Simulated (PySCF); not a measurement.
# SCl2O2 (sulfuryl chloride) at PBE/cc-pVDZ

Aim: the vertical ionisation energy of SCl2O2 (sulfuryl chloride) at PBE/cc-pVDZ, from 2 runs. Input form: a Python script.

Program for the calculation: PySCF 2.14.0.

2 further runs of the same task are left out: 1 that didn't finish, 1 set aside as unsound or not needed.

**Measured values to compare with.**

NIST CCCBDB quotes, for the gas: dipole moment 1.81 D.

The runs below are set against these values where they give the same quantity.

### Step 1. The structure to begin with

The species is SCl2O2 (5 atoms), meant as a singlet with charge 0. SMILES: `O=S(=O)(Cl)Cl`. The coordinates come from a PBE0-D4/def2-TZVP relaxation.

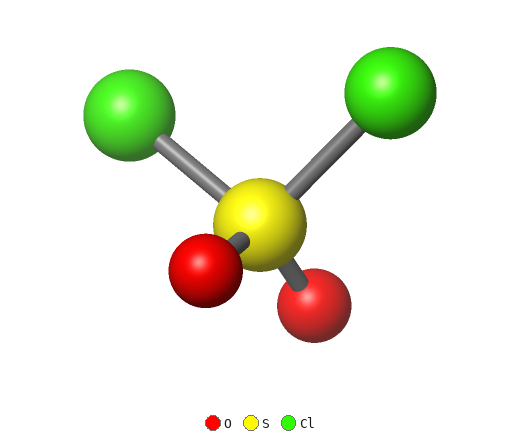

Viewed from a chosen angle; oxygen red, sulfur yellow, chlorine green.

### Step 2. The energy at PBE/cc-pVDZ

File run.py:

```python
from pyscf import gto, dft

system = gto.Mole()
system.atom = [
    ('O', (0.866100, 0.300300, -1.246600)),
    ('S', (-0.068500, 0.126800, -0.197800)),
    ('O', (-1.381700, 0.653700, -0.241000)),
    ('Cl', (-0.209600, -1.845200, 0.179900)),
    ('Cl', (0.793700, 0.764400, 1.505600)),
]
system.verbose = 3
system.max_memory = 1860
system.basis = 'cc-pvdz'
system.build()

mf = dft.RKS(system, xc='pbe')
mf.conv_tol = 1e-10
mf.grids.level = 5
mf.kernel()
if not mf.converged:
    mf = mf.newton().run(mf.mo_coeff, mf.mo_occ)

e_final = mf.e_tot
print(f'total energy: {e_final:.8f} hartree')
```

Launch:

```sh
$ OMP_NUM_THREADS=1 python run.py
```

The program printed:

```text
converged SCF energy = -1468.28629079535
total energy: -1468.28629080 hartree
```

Run time: 20 s. Hardware: 1 thread of Arm Neoverse V1, shared host; peak memory 0.43 GiB.

### Step 3. The doublet cation, same level

File calc.py:

```python
from pyscf import gto, dft

molecule = gto.Mole()
molecule.atom = '''
O    0.866100   0.300300  -1.246600
S   -0.068500   0.126800  -0.197800
O   -1.381700   0.653700  -0.241000
Cl  -0.209600  -1.845200   0.179900
Cl   0.793700   0.764400   1.505600
'''
molecule.basis = 'cc-pvdz'
molecule.charge = 1
molecule.spin = 1
molecule.verbose = 3
molecule.max_memory = 1860
molecule.build()

mf = dft.UKS(molecule, xc='pbe')
mf.conv_tol = 1e-10
mf.grids.level = 5
mf.kernel()
if not mf.converged:
    mf = mf.newton().run(mf.mo_coeff, mf.mo_occ)

etot = mf.e_tot
print('Final energy', etot)
```

Launch:

```sh
$ OMP_NUM_THREADS=1 python calc.py
```

The program printed:

```text
WARN: HOMO -0.326479320157509 >= LUMO -0.326479320157508

WARN: HOMO -0.372433083157922 >= LUMO -0.371890503882023

WARN: HOMO -0.538059315084419 >= LUMO -0.537568770229156

SCF not converged.
SCF energy = -1467.87017814674 after 50 cycles  <S^2> = 0.75275215  2S+1 = 2.0027503
converged SCF energy = -1467.87017838442  <S^2> = 0.75275216  2S+1 = 2.0027503
Final energy -1467.8701783844194
```

Run time: 82 s. Hardware: 1 thread of Arm Neoverse V1, shared host; peak memory 0.6 GiB.

### Step 4. Summary of results

At PBE/cc-pVDZ:

| quantity | value |
| --- | --- |
| singlet SCl2O2: total energy | -1468.28629 Eh |
| singlet SCl2O2: dipole moment | 1.19 D |
| singlet SCl2O2: HOMO energy | -8.02 eV |
| singlet SCl2O2: LUMO energy | -3.70 eV |
| singlet SCl2O2: HOMO–LUMO gap | 4.32 eV |
| doublet cation: total energy | -1467.87018 Eh |
| doublet cation: HOMO energy (highest over α and β) | -14.63 eV |
| doublet cation: LUMO energy (lowest over α and β) | -14.60 eV |
| doublet cation: ⟨S²⟩ | 0.753 |
| vertical ionisation energy (to the doublet cation) | 11.323 eV |

**Reading.** The vertical ionisation energy comes to 11.32 eV (1093 kJ/mol). The negative HOMO energy of the first species, 8.02 eV, lies 3.30 eV below that difference. At PBE/cc-pVDZ: The measured dipole moment is 1.81 D (NIST CCCBDB); the computed value is 0.62 D (34 %) too low.
